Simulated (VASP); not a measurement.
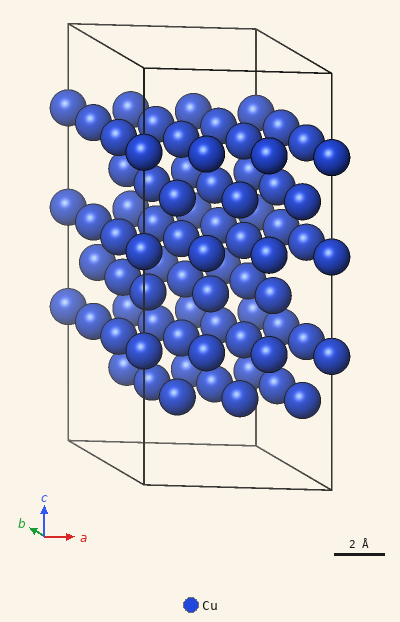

Fig. 1: The structure as given in the input (spheres-only view of the 3 × 3 repeat of the cell, with the vacuum cut short, seen slightly off an axis).

## Single-point calculation of Cu (part 1 of 2)

Cu (slab, 6 atoms in the cell), computed with Kohn-Sham DFT of a periodic cell, PBE, VASP PAW PBE potentials, minimal, no spin polarisation (VASP 6.6.1).

The structure derives from a Materials Project entry. It belongs to a series of runs on one base structure; here: scf = ALGO=Normal IMIX=4 AMIX=0.2 BMIX=1.0 MAXMIX=-45 NELMDL=-5 EDIFF=1e-06 NELM=100 empty=6; the (0 0 1) slab of Cu, cut from the database cell, not relaxed.

### INCAR
```
PREC = Accurate
ENCUT = 500
EDIFF = 1E-6
ISMEAR = 0
SIGMA = 0.05
LREAL = F
LASPH = T
NELM = 100
ALGO = Normal
ISIF = 2
LWAVE = F
LCHARG = F
LDIPOL = T
IDIPOL = 3
DIPOL = 0.5 0.5 0.500
GGA = PE
NBANDS = 39
IMIX = 4
AMIX = 0.2
BMIX = 1.0
MAXMIX = -45
NELMDL = -5
```

### KPOINTS
```
regular mesh
0
Gamma
  8 8 1
```

### POSCAR
```
Cu
1.0
    2.5307640267      0.0000000000      0.0000000000
   -1.2653820133      2.1917059381      0.0000000000
    0.0000000000      0.0000000000     25.3272688500
Cu
6
Direct
    0.6666666700      0.3333333400      0.2961235198
    0.0000000000      0.0000000000      0.3776741119
    0.3333333300      0.6666666600      0.4592247040
    0.0000000000      0.0000000000      0.5407752960
    0.6666666700      0.3333333400      0.6223258881
    0.0000000000      0.0000000000      0.7038764802
```

Run on 1 thread of Intel Xeon (Granite Rapids), 64 GiB of memory available, shared host.

Run as:
```bash
cat potpaw_PBE.64/Cu/POTCAR > POTCAR
mpirun -np 1 vasp_std > vasp.out
```

### OSZICAR
```
N       E                     dE             d eps       ncg     rms          rms(c)
DAV:   1     0.579881032149E+03    0.57988E+03   -0.29141E+04   780   0.240E+03
DAV:   2     0.407168994275E+02   -0.53916E+03   -0.52459E+03   780   0.446E+02
DAV:   3    -0.240758528029E+02   -0.64793E+02   -0.60249E+02   843   0.207E+02
DAV:   4    -0.264274961433E+02   -0.23516E+01   -0.23345E+01   878   0.505E+01
DAV:   5    -0.264900341392E+02   -0.62538E-01   -0.62523E-01   966   0.669E+00    0.187E+01
DAV:   6    -0.216269531267E+02    0.48631E+01   -0.16382E+01   907   0.690E+01    0.439E+00
DAV:   7    -0.271890687168E+02   -0.55621E+01   -0.31681E+01  1429   0.196E+02    0.170E+01
DAV:   8    -0.214633026134E+02    0.57258E+01   -0.13110E+01  1536   0.874E+01    0.234E+00
DAV:   9    -0.214196501308E+02    0.43652E-01   -0.99316E-01  1437   0.314E+01    0.148E+00
DAV:  10    -0.213497549805E+02    0.69895E-01   -0.41452E-01  1392   0.190E+01    0.917E-01
DAV:  11    -0.214298572774E+02   -0.80102E-01   -0.15515E+00  1429   0.285E+01    0.200E+00
DAV:  12    -0.213230039980E+02    0.10685E+00   -0.25244E-01  1406   0.133E+01    0.117E+00
DAV:  13    -0.212928008608E+02    0.30203E-01   -0.40576E-01  1356   0.166E+01    0.742E-01
DAV:  14    -0.212796913024E+02    0.13110E-01   -0.89333E-02  1411   0.710E+00    0.143E-01
DAV:  15    -0.212796591261E+02    0.32176E-04   -0.83232E-03  1135   0.182E+00    0.106E-01
DAV:  16    -0.212793758420E+02    0.28328E-03   -0.28690E-03  1058   0.209E+00    0.741E-02
DAV:  17    -0.212793585007E+02    0.17341E-04   -0.16098E-03  1191   0.104E+00    0.482E-02
DAV:  18    -0.212793936596E+02   -0.35159E-04   -0.14978E-03  1182   0.868E-01    0.569E-02
DAV:  19    -0.212793335191E+02    0.60140E-04   -0.35007E-04  1326   0.419E-01    0.157E-02
DAV:  20    -0.212793291426E+02    0.43766E-05   -0.78789E-05  1492   0.161E-01    0.891E-03
DAV:  21    -0.212793354219E+02   -0.62793E-05   -0.34715E-05  1128   0.911E-02    0.155E-02
DAV:  22    -0.212793315824E+02    0.38395E-05   -0.48752E-05   911   0.187E-01    0.432E-03
DAV:  23    -0.212793332041E+02   -0.16218E-05   -0.34836E-06   584   0.635E-02    0.454E-03
DAV:  24    -0.212793356841E+02   -0.24799E-05   -0.26467E-06   496   0.400E-02    0.148E-03
DAV:  25    -0.212793387975E+02   -0.31134E-05   -0.16132E-06   489   0.131E-02    0.149E-03
DAV:  26    -0.212793400008E+02   -0.12033E-05   -0.64386E-07   495   0.228E-02    0.135E-03
DAV:  27    -0.212793403162E+02   -0.31538E-06   -0.22594E-07   467   0.698E-03
   1 F= -.21279340E+02 E0= -.21276520E+02  d E =-.564103E-02
```

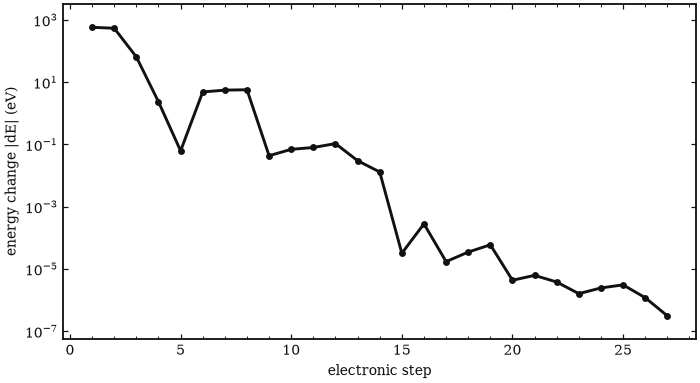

Fig. 2: Convergence of the self-consistent field: energy change |dE| against the electronic step. It takes 27 electronic steps. The density is held fixed in the first few steps, and dE rises again when its update begins.

### Parts of OUTCAR
```
PREC = Accurate
   ENCUT = 500
   EDIFF = 1E-6
   ISMEAR = 0
   LREAL = F
   LASPH = T
   NELM = 100
   ISIF = 2
   GGA = PE
   IMIX = 4
   AMIX = 0.2
   NELMDL = -5

 Found     10 irreducible k-points:

 Following reciprocal coordinates:
            Coordinates               Weight
  0.000000  0.000000  0.000000      1.000000
  0.125000 -0.000000  0.000000      6.000000
  0.250000 -0.000000  0.000000      6.000000
  0.375000 -0.000000  0.000000      6.000000
  0.500000 -0.000000  0.000000      3.000000
  0.125000  0.125000  0.000000      6.000000
   k-points           NKPTS =     10   k-points in BZ     NKDIM =     10   number of bands    NBANDS=     39
   number of dos      NEDOS =    301   number of ions     NIONS =      6
   total plane-waves  NPLWV =  62208
   dimension x,y,z NGX =    18 NGY =   18 NGZ =  192
   dimension x,y,z NGXF=    36 NGYF=   36 NGZF=  384
   ions per type =               6
   NGX,Y,Z   is equivalent  to a cutoff of  11.82, 11.82, 12.60 a.u.
   NGXF,Y,Z  is equivalent  to a cutoff of  23.65, 23.65, 25.21 a.u.
 SYSTEM =  unknown system
   PREC   = accura    normal or accurate (medium, high low for compatibility)
   ISTART =      0    job   : 0-new  1-cont  2-samecut
   ICHARG =      2    charge: 1-file 2-atom 10-const
   ISPIN  =      1    spin polarized calculation?
   LNONCOLLINEAR =      F non collinear calculations
   LSORBIT =      F    spin-orbit coupling
   LASPH  =      T    aspherical Exc in radial PAW
   ENCUT  =  500.0 eV  36.75 Ry    6.06 a.u.   4.61  4.61 46.18*2*pi/ulx,y,z
   NELM   =    100;   NELMIN=  2; NELMDL= -5     # of ELM steps
   EDIFF  = 0.1E-05   stopping-criterion for ELM
   LREAL  =      F    real-space projection
   EDIFFG = 0.1E-04   stopping-criterion for IOM
   NSW    =      0    number of steps for IOM
   IBRION =     -1    ionic relax: 0-MD 1-quasi-New 2-CG
   NFREE  =      0    steps in history (QN), initial steepest desc. (CG)
   ISIF   =      2    stress and relaxation
   ISYM   =      2    0-nonsym 1-usesym 2-fastsym
   POTIM  = 0.5000    time-step for ionic-motion
   TEBEG  =    0.0;   TEEND  =   0.0 temperature during run
   PSTRESS=    0.0 pullay stress
   NELECT =      66.0000    total number of electrons
   NUPDOWN=      -1.0000    fix difference up-down
   EMIN   =  10.00;   EMAX   =-10.00  energy-range for DOS
   EFERMI =   0.00;   METHOD = LEGACY
   ISMEAR =     0;   SIGMA  =   0.05  broadening in eV -4-tet -1-fermi 0-gaus
   EFERMI_NEDOS =   21; number of points for ismear=-14 and -15
   IALGO  =     38    algorithm
   IMIX   =      4    mixing-type and parameters
     AMIX     =   0.20;   BMIX     =  1.00
     AMIX_MAG =   0.80;   BMIX_MAG =  1.00
  volume/ion in A,a.u.               =      23.41       158.00
  Fermi-wavevector in a.u.,A,eV,Ry     =   1.272669  2.404995 22.037162  1.619686
  Thomas-Fermi vector in A             =   2.405534
   LORBIT       =      0    0 simple, 1 ext, 2 COOP (PROOUT), +10 PAW based schemes
   GGA     = PE    functional components
   LHFCALC =     F    Hartree Fock is set to
   AEXX    =    0.0000 exact exchange contribution
   IVDW    =     0    specifies the selected vdW correction
   LEPSILON=     F    determine dielectric tensor
   LRPA    =     F    only Hartree local field effects (RPA)
 non-spin polarized calculation
 Gauss-broadening in eV      SIGMA  =   0.05
  energy-cutoff  :      500.00
  volume of cell :      140.48
 maximum number of plane-waves:      3596
   NGX =  9   NGY =  9   NGZ = 93

 dipolmoment           0.000000      0.000000      0.000004 electrons x Angstroem

 number of electron      66.0000007 magnetization

 dipolmoment           0.000000      0.000000     -0.000051 electrons x Angstroem

 Free energy of the ion-electron system (eV)
  ---------------------------------------------------
  ext. energy  EPLUGINS =         0.00000000
  ---------------------------------------------------
  free energy    TOTEN  =       -21.27934032 eV

  energy without entropy =      -21.27369929  energy(sigma->0) =      -21.27651980

 E-fermi :   1.4379     XC(G=0):  -7.0416     alpha+bet : -6.7714

 val. band max:        1.3891765723   @ k =   0.2500  -0.0000   0.0000
 cond. band min:       1.4658914400   @ k =   0.1250  -0.0000   0.0000
 fundamental gap:      0.0767148677
 Fermi energy:         1.4378842303

 k-point     1 :       0.0000    0.0000    0.0000
  band No.  band energies     occupation
      1      -7.8193      2.00000
      2      -7.2377      2.00000
      3      -6.1985      2.00000
      4      -4.9889      2.00000
      5      -4.1010      2.00000
      6      -3.7466      2.00000
      7      -1.7454      2.00000
      8      -1.7101      2.00000
      9      -1.6192      2.00000
     10      -1.6192      2.00000
     11      -1.5958      2.00000
     12      -1.5958      2.00000
     13      -1.5941      2.00000
     14      -1.5427      2.00000
     15      -1.5010      2.00000
     16      -1.5010      2.00000
     17      -1.4214      2.00000
     18      -1.4214      2.00000
     19      -1.3403      2.00000
     20      -1.3403      2.00000
     21      -1.3237      2.00000
     22      -1.3237      2.00000
     23      -0.9344      2.00000
     24      -0.8214      2.00000
     25      -0.8214      2.00000
     26      -0.7289      2.00000
     27      -0.7289      2.00000
     28      -0.5461      2.00000
     29      -0.5461      2.00000
     30      -0.3546      2.00000
     31      -0.3546      2.00000
     32      -0.2648      2.00000
     33      -0.2648      2.00000
     34      -0.1624      2.00000
     35      -0.1624      2.00000
     36       0.5655      2.00000
     37       1.0640      2.00000
     38       5.7541      0.00000
     39       5.8707      0.00000

 k-point     2 :       0.1250   -0.0000    0.0000
  band No.  band energies     occupation
      1      -7.3107      2.00000
      2      -6.7415      2.00000
      3      -5.7262      2.00000
      4      -4.5515      2.00000
      5      -3.7156      2.00000
      6      -3.4300      2.00000
      7      -1.9424      2.00000
      8      -1.8954      2.00000
      9      -1.8048      2.00000
     10      -1.7541      2.00000
     11      -1.7161      2.00000
     12      -1.6497      2.00000
     13      -1.5209      2.00000
     14      -1.4679      2.00000
     15      -1.4613      2.00000
     16      -1.4256      2.00000
     17      -1.3924      2.00000
     18      -1.3588      2.00000
     19      -1.3343      2.00000
     20      -1.3125      2.00000
     21      -1.2956      2.00000
     22      -1.1844      2.00000
     23      -1.1565      2.00000
     24      -0.9503      2.00000
     25      -0.8944      2.00000
     26      -0.8242      2.00000
     27      -0.7523      2.00000
     28      -0.7203      2.00000
     29      -0.5689      2.00000
     30      -0.5567      2.00000
     31      -0.3613      2.00000
     32      -0.2669      2.00000
     33      -0.2541      2.00000
     34      -0.1448      2.00000
     35       0.3366      2.00000
     36       1.4659      0.42827
     37       2.2263      0.00000
     38       6.1159      0.00000
     39       6.3502      0.00000
```

The PBE single point behind this (6 atoms in its input) took 65 s (wall time) on one MPI rank of Intel Xeon 6975P-C (Granite Rapids). The machine was shared with other jobs, which can slow a run.
